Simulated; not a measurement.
**Optical spectrum of TePtS (model structure), level by level**

Settings are changed, step by step, from a base run on TePtS (model structure). The structure is a model built here, which may or may not match a known phase.

Main program and level: unnamed code; DFT, PBE, plane-wave PAW, default files, scalar-relativistic, independent-particle optical response without local fields.

**1. The starting structure**

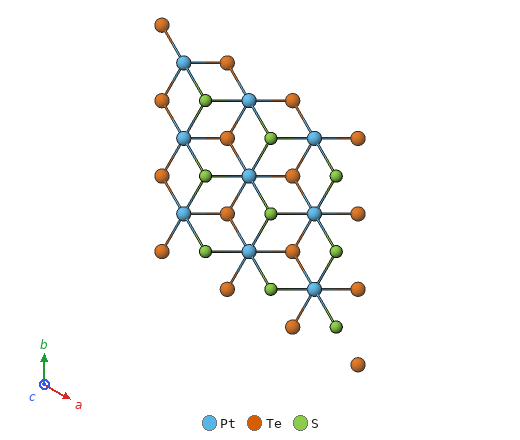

The starting structure, seen from above (platinum blue, tellurium orange, sulfur green). 3×3×1 cells are drawn. Bonds to atoms that aren't drawn are left out. Some periodic images of atoms are drawn too.

The cell holds 3 atoms: 1 Pt, 1 Te and 1 S. Its edges and angles: a = 3.774 Å, b = 3.774 Å, c = 28.936 Å, α = 90.0°, β = 90.0°, γ = 120.0°. All Se replaced by S in a single layer of TePtSe. Vacuum lies along c. The height across the vacuum is the one that the program set for its solve, not the one typed.

**2. Relaxation**

Spectra hang on bond lengths, so the cell is first brought to its minimum.

This step: DFT, PBE, plane-wave PAW, default files, scalar-relativistic, relaxation.

Contents of input.yaml:

```yaml
crystal:
  lattice:
    - [3.77377525, 0.0, 0.0]
    - [-1.88688762, 3.26818523, 0.0]
    - [0.0, 0.0, 18.65900517]
  atoms:
    - { symbol: Pt, position: [0.33333333, 0.66666667, 0.50311653] }
    - { symbol: Te, position: [0.0, 0.0, 0.4311888] }
    - { symbol: S, position: [0.66666667, 0.33333333, 0.5688112] }
  periodic: [true, true, false]
kpoints:
  mp_grid: { grid: [8, 8, 1] }
scf:
  occupations: { method: fermi_dirac, width: 0.05 }
hamiltonian:
  xc: pbe
  pseudopotentials: { kind: paw }
output:
  forces: true
  stress: true
relax:
  f_tol: 0.02
  max_steps: 50
  cell: {}
```

On the command line:

```
dft run input.yaml --threads 4 --pin off --max-ram 8192MiB --backend cpu --events-out ev --progress --plain --runs-dir out
```

Numbers of over 12 decimals in the logs are rounded to 6 here.

Output:

```text
[...]
F+E_penalty+E_count = -20405.86243268 eV   max|allowed force component| = 2.344e-3 eV/Å   (the final SCF, on the basis selected at the relaxed cell)
  cell:  # Å, volume = 363.6353 Å³
    - [3.809342, -2.913958338102434e-9, 0]
    - [-1.904671, 3.298987, 0]
    - [0, 0, 28.935794]
  atoms:
    - { symbol: Pt, position: [0.333333, 0.666667, 0.325960] }
    - { symbol: Te, position: [0, 0, 0.276306] }
    - { symbol: S, position: [0.666667, 0.333333, 0.367007] }
[key lines of the parts left out:]
SCF converged after 9 iterations
Free energy (F): -20405.862433 eV
Fermi energy:    -5.019862 eV
P = ½ c Tr σ = 0.0171 N/m
```

Run time: 7.9 s. Hardware: 4 threads of AMD EPYC 9R45, shared host; peak memory 0.69 GiB.

With the open boundary the program solves in a cell lengthened to 28.9 Å along the normal; volumes below are of that cell.

Step by step:

```
step  energy less that of the first step (eV)  largest force component (eV/Å)  volume (Å³)
   1                                   0.0000                          1.2612       356.88
   2                                   0.0201                          1.2155       364.60
   3                                  -0.0753                          0.2746       364.52
   4                                  -0.0779                          0.0448       363.17
   5                                  -0.0781                          0.0134       363.43
   6                                  -0.0781                          0.0024       363.64
  7*                                  -0.0784                          0.0023       363.64
```

Relaxation steps marked * repeat the geometry before them on a plane-wave basis chosen anew for their cell, so energy and pressure can jump there. Relaxation step 2 was tried and not accepted.

The run keeps the 6 symmetry operations that it works with, so distortions that break them were not tested.

```
cell as run  before  after  change
      a (Å)   3.774  3.809  +0.9 %
      b (Å)   3.774  3.809  +0.9 %
```

The atoms that moved most (Å, along periodic axes as changes of fractional coordinates times the final cell, across vacuum about the mean position):

```
atom     dx     dy      dz  length
 Te2  0.000  0.000  -0.050   0.050
 Pt1  0.000  0.000   0.044   0.044
  S3  0.000  0.000   0.006   0.006
```

Final coordinates:

```cif
data_structure
_symmetry_space_group_name_H-M 'P 1'
_symmetry_Int_Tables_number 1
_cell_length_a 3.8093
_cell_length_b 3.8093
_cell_length_c 28.9358
_cell_angle_alpha 90.000
_cell_angle_beta 90.000
_cell_angle_gamma 120.000
_cell_volume 363.64
loop_
_atom_site_label
_atom_site_type_symbol
_atom_site_fract_x
_atom_site_fract_y
_atom_site_fract_z
_atom_site_occupancy
Pt1 Pt 0.33333 0.66667 0.32596 1
Te2 Te 0.00000 0.00000 0.27631 1
S3 S 0.66667 0.33333 0.36701 1
```

The relaxation ends with a largest force component of 0.0023 eV/Å.

**3. Spectrum**

With the density converged, the vertical transitions are summed over the zone.

This step: DFT, PBE, plane-wave PAW, default files, scalar-relativistic, independent-particle optical response without local fields.

Contents of input.yaml:

```yaml
crystal:
  lattice:
    - [3.8093422439, -2.9e-09, 0.0]
    - [-1.9046711194, 3.2989871564, 0.0]
    - [0.0, 0.0, 28.9357941462]
  atoms:
    - { symbol: Pt, position: [0.3333333333, 0.6666666667, 0.3259597467] }
    - { symbol: Te, position: [0.0, 0.0, 0.276305761] }
    - { symbol: S, position: [0.6666666667, 0.3333333333, 0.367006632] }
  periodic: [true, true, false]
kpoints:
  mp_grid: { grid: [8, 8, 1] }
scf:
  occupations: { method: fixed }
hamiltonian:
  xc: pbe
  pseudopotentials: { kind: paw }
output:
  optics:
    e_range: [0, 10]
    de: 0.05
    sigma: 0.1
    nscf_kmesh: { grid: [15, 15, 1] }
    bands: { spectra_wanted_up_to: 10 }
```

Output:

```text
[...]
Crystal: 3 atoms, lattice volume = 363.635 Å³
Basis set: ecut = 420 eV, 7105 PW (Γ)
Bands: 24, of which v1, the nominal top of the filled ones, is band 20 counted from 1 (19 counted from 0)
[...]
k-points: 10 of 64 (time reversal used)
[...]
SCF 1 converged in 16 iterations: F = -20405.862471 eV  dr2 = 2.38e-13
[...]
SCF converged after 16 iterations
Free energy (F): -20405.862471 eV
[...]
Fermi energy:    -5.511973 eV
[...]
(head of the table of spectra)
# eps_inf(xx yy zz) = 5.273402 5.273402 2.667354
# eps_inf_bands = all
# eps_inf_summed_bands(xx yy zz) = 5.226323 5.226323 2.614764
# eps_inf_completed(xx yy zz) = 5.273402 5.273402 2.667354
# k_sum = mesh_cells
# eps2_relative_error = 0.0012
# eps_inf_relative_error = 0.0040
# f_sum_n_eff(xx yy zz) = 19.419741 19.419741 18.755473 of n_electrons = 40.000000
# f_sum_n_eff_momentum_only(xx yy zz) = 16.294273 16.294273 15.817313
# n_bands = 51
# n_bands_set_by = photon_energy
# valid_up_to_ev = 14.505261
# evaluated_top_ev = 116.500000
# all_electron_strengths = true
# band_completion = completed
# lanczos_steps = 10
# wanted_up_to_ev = 10.000000
# change_inside_cells = 0.0012 (estimated)
```

The job ended after 21 s (4 threads; peak memory 1.4 GiB; 79 s of CPU time).

This step gave:

| Quantity | Value |
| --- | --- |
| static polarisability along x | 9.840 Å |
| onset (0.5 % absorbance, or the direct gap if higher) | 1.259 eV |
| strongest absorbance peak | 5.847 eV |
| peak absorbance | 17.71 % |
| least direct gap on the mesh | 1.259 eV |
| bands summed | 51 |
| spectra valid up to | 14.51 eV |
| program's estimate of the k-sum error in Im epsilon | 0.12 % |
| electrons in the f-sum | 19.42 |

The absorbance of the free sheet, E ∥ x or y has structure finer than the step of the table below, so its rows give means over 0.5 eV, whole bins alone (the curve runs from 0 to 10 eV). Peaks (eV: height): 1.50: 14.0, 2.75: 15.6, 3.70: 9.35, 4.75: 8.12, 5.85: 17.7, 9.10: 8.40.

Absorbance of the free sheet, E ∥ x or y against photon energy; means over each step:

```
photon energy (eV)  absorbance of the free sheet, E ∥ x or y (%)
               0.5                                             0
               1.0                                          1.19
               1.5                                          12.6
               2.0                                          11.8
               2.5                                          12.2
               3.0                                          13.0
               3.5                                          7.75
               4.0                                          7.17
               4.5                                          6.84
               5.0                                          7.13
               5.5                                          13.8
               6.0                                          14.8
               6.5                                          13.2
               7.0                                          7.81
               7.5                                          5.99
               8.0                                          5.44
               8.5                                          5.84
               9.0                                          7.73
               9.5                                          7.54
```

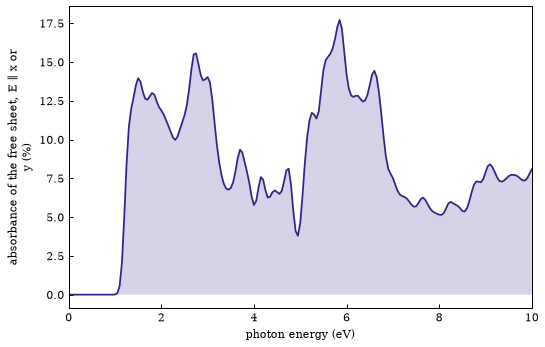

Absorbance of the free sheet, E ∥ x or y against photon energy.

**4. Scissors of 1 eV**

The gap is opened by hand; the transitions move up and the static response falls.

input.yaml, as its differences from that of step 3:

```diff
@@ -22,2 +22,3 @@
     sigma: 0.1
+    scissors: 1.0
     nscf_kmesh: { grid: [15, 15, 1] }
```

Output:

```text
[...]
Crystal: 3 atoms, lattice volume = 363.635 Å³
Basis set: ecut = 420 eV, 7105 PW (Γ)
Bands: 24, of which v1, the nominal top of the filled ones, is band 20 counted from 1 (19 counted from 0)
[...]
k-points: 10 of 64 (time reversal used)
[...]
SCF 1 converged in 16 iterations: F = -20405.862471 eV  dr2 = 2.38e-13
[...]
SCF converged after 16 iterations
Free energy (F): -20405.862471 eV
[...]
Fermi energy:    -5.511973 eV
[...]
(head of the table of spectra)
# eps_inf(xx yy zz) = 3.974168 3.974168 2.337152
# eps_inf_bands = all
# eps_inf_summed_bands(xx yy zz) = 3.921514 3.921514 2.276102
# eps_inf_completed(xx yy zz) = 3.974168 3.974168 2.337152
# k_sum = mesh_cells
# eps2_relative_error = 0.0012
# eps_inf_relative_error = 0.0040
# f_sum_n_eff(xx yy zz) = 18.664697 18.664697 17.805715 of n_electrons = 40.000000
# f_sum_n_eff_momentum_only(xx yy zz) = 15.701852 15.701852 15.064391
# n_bands = 46
# n_bands_set_by = photon_energy
# valid_up_to_ev = 14.246675
# evaluated_top_ev = 115.500000
# all_electron_strengths = true
# band_completion = completed
# lanczos_steps = 12
# wanted_up_to_ev = 10.000000
# change_inside_cells = 0.0017 (estimated)
```

Elapsed: 20 s, on 4 threads; peak memory 1.4 GiB; 77 s of CPU time.

This step gave:

```
static polarisability along x                         : 6.848 Å
onset (0.5 % absorbance, or the direct gap if higher) : 2.259 eV
strongest absorbance peak                             : 2.499 eV
peak absorbance                                       : 21.05 %
least direct gap on the mesh                          : 2.259 eV
bands summed                                          : 46
spectra valid up to                                   : 14.25 eV
electrons in the f-sum                                : 18.66
```

The absorbance of the free sheet has structure finer than the step of the table below, so its rows give means over 0.5 eV, whole bins alone (the curve runs from 0 to 10 eV). Peaks (eV: height): base run 1.50: 14.0, 2.75: 15.6, 3.70: 9.35, 4.75: 8.12, 5.85: 17.7, 9.10: 8.40; scissors of 1 eV 2.50: 21.1, 3.70: 20.0, 4.70: 11.6, 5.75: 9.66, 6.85: 20.1.

The runs together. Absorbance of the free sheet against photon energy; means over each step:

```
photon energy (eV)  base run (%)  scissors of 1 eV (%)
               0.5             0                     0
               1.0          1.19                     0
               1.5          12.6                     0
               2.0          11.8                  2.06
               2.5          12.2                  19.1
               3.0          13.0                  16.7
               3.5          7.75                  16.2
               4.0          7.17                  16.5
               4.5          6.84                  9.73
               5.0          7.13                  8.80
               5.5          13.8                  8.23
               6.0          14.8                  8.40
               6.5          13.2                  15.9
               7.0          7.81                  16.8
               7.5          5.99                  14.9
               8.0          5.44                  8.82
               8.5          5.84                  6.73
               9.0          7.73                  6.07
               9.5          7.54                  6.48
```

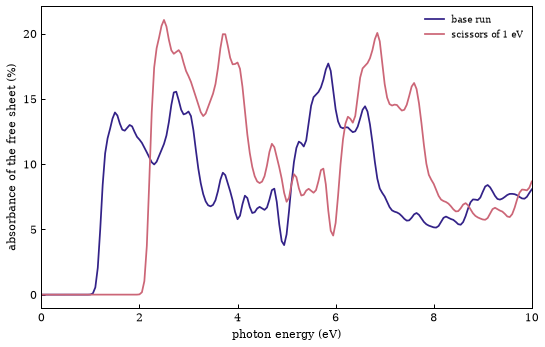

Absorbance of the free sheet, plotted against photon energy.

The static polarisability goes from 9.84 to 6.85 Å, the least direct gap goes from 1.26 to 2.26 eV, the onset goes from 1.26 to 2.26 eV and the strongest peak, at 5.85 eV before, now lies at 2.50 eV, at about the same cost.

**5. One more variant**

In this try the input is made faulty on purpose, to show what that does.

input.yaml, as its differences from that of step 4:

```diff
@@ -14,2 +14,3 @@
   occupations: { method: fixed }
+  max_iter: 60
 hamiltonian:
@@ -22,4 +23,4 @@
     sigma: 0.1
-    scissors: 1.0
     nscf_kmesh: { grid: [15, 15, 1] }
     bands: { spectra_wanted_up_to: 10 }
+    scissors: -8.0
```

Output:

```text
Engine: dft, x86_64-unknown-linux-gnu
Pseudopotentials: kind: paw
Pseudopotential: Pt, paw, valence charge 18, recommended cutoff 420 eV (normal), Pt.paw
Pseudopotential: Te, paw, valence charge 16, recommended cutoff 420 eV (normal), Te.paw
Pseudopotential: S, paw, valence charge 6, recommended cutoff 420 eV (normal), S.paw
Functional definition: PBE
  parameter kappa = 0.804
  parameter beta = 0.066725
  exchange = pbe_x(kappa = kappa, mu = beta*pi^2/3)
  correlation = pbe_c(beta = beta)
Crystal: 3 atoms, lattice volume = 363.635 Å³
Basis set: ecut = 420 eV, 7105 PW (Γ)
Bands: 24, of which v1, the nominal top of the filled ones, is band 20 counted from 1 (19 counted from 0)
Symmetry: 6 space group operations
Space group: P3m1 (ITA 156), of the structure as read, at distance tolerance 7.1e-5 Å
k-points: 10 of 64 (time reversal used)
Non-local potential: Pt, projectors of the file, l = 0: 3, l = 1: 2, l = 2: 2, l = 3: 1
Non-local potential: Te, projectors of the file, l = 0: 2, l = 1: 2, l = 2: 2, l = 3: 2
Non-local potential: S, projectors of the file, l = 0: 2, l = 1: 2, l = 2: 2
PAW form: soft (Blöchl's): semilocal exchange-correlation on the pseudo side does not see the compensation charge
PAW one-centre angular grid: Pt, 590 points (default); XC on 64 Gauss nodes
PAW one-centre angular grid: Te, 590 points (default); XC on 64 Gauss nodes
PAW one-centre angular grid: S, 110 points (default); XC on 64 Gauss nodes
Initial density: superposition of atomic densities (neutral atoms: chi_scale 0, normalization atom), corrected by the library's trained network
Initial wavefunctions: pseudopotential atomic-orbital guess
Functional: x = pbe(κ = 0.804, μ = 0.219515), c = pbe(β = 0.066725)
SCF iter   1: F=—  HF=-20405.861851 eV  |F-HF|=—  |Δ(HF+E_count)|=         —  Δρ=1.51e-3  dr2=9.36e-3  ethr=1.77e-3  ⟨swp⟩=8.0  Hψ=1365  notcnv=0  defer=20
preconditioner: auto → none  [insulator: Δε(μ)=0.992 eV  Ē_g=8.204 eV  n_scr=16 (ndim 8)  ℏωp=9.1 eV  f_vac=0.776  ε∞_Penn≈2.2]
SCF iter   2: F=—  HF=-20405.869148 eV  |F-HF|=—  |Δ(HF+E_count)|=   7.30e-3  Δρ=1.48e-3  dr2=8.61e-2  ethr=2.34e-5  ⟨swp⟩=5.2  Hψ=744  notcnv=0  defer=20
SCF iter   3: F=—  HF=-20405.865766 eV  |F-HF|=—  |Δ(HF+E_count)|=   3.38e-3  Δρ=1.11e-3  dr2=4.60e-2  ethr=2.34e-5  ⟨swp⟩=5.3  Hψ=574  notcnv=0  defer=20
SCF iter   4: F=—  HF=-20405.863095 eV  |F-HF|=—  |Δ(HF+E_count)|=   2.67e-3  Δρ=6.53e-4  dr2=1.04e-2  ethr=2.34e-5  ⟨swp⟩=3.0  Hψ=303  notcnv=0  defer=20
SCF iter   5: F=—  HF=-20405.862399 eV  |F-HF|=—  |Δ(HF+E_count)|=   6.96e-4  Δρ=2.17e-4  dr2=5.23e-4  ethr=2.34e-5  ⟨swp⟩=2.9  Hψ=331  notcnv=0  defer=20
SCF iter   6: F=—  HF=-20405.862505 eV  |F-HF|=—  |Δ(HF+E_count)|=   1.06e-4  Δρ=8.14e-5  dr2=5.81e-5  ethr=1.31e-6  ⟨swp⟩=3.4  Hψ=469  notcnv=0  defer=20
[...]
SCF iter  15: F=—  HF=-20405.862471 eV  |F-HF|=—  |Δ(HF+E_count)|=  1.46e-11  Δρ=3.26e-8  dr2=1.23e-11  ethr=1.00e-12  ⟨swp⟩=1.5  Hψ=269  notcnv=0  defer=20
SCF iter  16: F=-20405.862471 eV  HF=-20405.862471 eV  |F-HF|=5.46e-11  |Δ(HF+E_count)|=  5.09e-11  Δρ=8.53e-9  dr2=2.38e-13  ethr=1.00e-12  ⟨swp⟩=18.2  Hψ=1363  notcnv=0
SCF 1 converged in 16 iterations: F = -20405.862471 eV  dr2 = 2.38e-13
[...]
NSCF: frozen V_eff on 27 k-points
WARN: output.optics: the band pass at 106 bands failed: optics analysis refused: output.optics.scissors = -8 eV cannot be applied: the least direct gap is 1.259142 eV, at k = (0.000000, 0.200000, 0.000000) in fractional coordinates (k-point 3, solve channel 0, both counted from 0), and the shift would move that transition to zero photon energy or below. Give a shift above -1.259142 eV, or none. The run goes on with spectra that are summed over 24 bands without it; where that sum gives spectra that were to be completed, the notice optics_band_completion says what they give
NSCF: frozen V_eff on 27 k-points
WARN: output.optics: not made: optics analysis refused: output.optics.scissors = -8 eV cannot be applied: the least direct gap is 1.259142 eV, at k = (0.000000, 0.200000, 0.000000) in fractional coordinates (k-point 3, solve channel 0, both counted from 0), and the shift would move that transition to zero photon energy or below. Give a shift above -1.259142 eV, or none. The run goes on to what it still can, and will not end as completed
SCF converged after 16 iterations
Free energy (F): -20405.862471 eV
Harris-Foulkes:  -20405.862471 eV  (|F-HF|=5.46e-11)
Internal energy: -20405.862471 eV  (E = F + TS)
E sigma→0 (E₀):  -20405.862471 eV
Fermi energy:    -5.511973 eV
--- Per-component energies (eV) ---
  E_band       = -1205.009202
  E_kinetic    = 923.052963
  E_local      = -72698.238538  (includes V_loc(G=0)·N_el)
  E_nonlocal   = -82.971653
  E_hartree    = 35910.071646
  E_xc         = -482.401774
  E_vxc        = -493.336019  (∫ρ·V_xc dr)
  E_paw        = -14716.595334  (= ΣΔE_a)
  E_vpaw       = -673.659280  (= ΣTr[D̂ρ^β])
  E_aug_tail   = 0.000017  (compensation charges beyond the density's cutoff)
  E_ewald      = 30741.220202
  E_smearing   = -0.000000  (= −TS)
  E_closure    = 0.000000  (closes the sum)
  Σ components = -20405.862471   (vs F -20405.862471, Δ=0.00e0)
--- Band table (eV; the first three rows and the last of 10) ---
  k-point 0: bands = [... 16 lower, -7.1915, -5.9738, -5.6181, -5.6181, -2.7001 (-2.7001°), -2.7001 (-2.7001°), -1.6274, -0.5944]
  k-point 1: bands = [... 16 lower, -7.4361, -6.1407, -5.6767, -5.5765, -3.6476, -2.9441, -1.2623, -0.2233]
  k-point 2: bands = [... 16 lower, -7.8875, -6.4819, -6.0798, -5.7299, -4.4027, -3.1708, -0.5949, -0.4602]
  k-point 9: bands = [... 16 lower, -8.4331, -7.6419, -6.9930, -6.4875, -4.5257, -3.4141, -0.4886, 1.4835]
  ° read free of the cell's end (the report's vacuum.weakly_bound_levels)
Error: optics analysis refused: output.optics.scissors = -8 eV cannot be applied: the least direct gap is 1.259142 eV, at k = (0.000000, 0.200000, 0.000000) in fractional coordinates (k-point 3, solve channel 0, both counted from 0), and the shift would move that transition to zero photon energy or below. Give a shift above -1.259142 eV, or none
```

Run time: 19 s. Hardware: 4 threads; peak memory 1.4 GiB.

The run ended with an error after its SCF cycle had converged; no result of it is taken.

The program's message: “Error: optics analysis refused: output.optics.scissors = -8 eV cannot be applied: the least direct gap is 1.259142 eV, at k = (0.000000, 0.200000, 0.000000) in fractional coordinates (k-point 3, solve …”

The fault put into the input: a negative scissors shift larger than the direct gap (output.optics.scissors = -8.0).

The base run's input doesn't have this fault.

(Part 1 of 2 ends here.)

[Logs are printed without paths, hosts, clocks, repeated set-up lines and the standing remarks that a program may print on its own settings, such as how far it seeks lower states.]

[Hosts, paths, dates, database ids (printed as entryN), source tags and the programs' standing remarks are cut or masked in the printed files.]
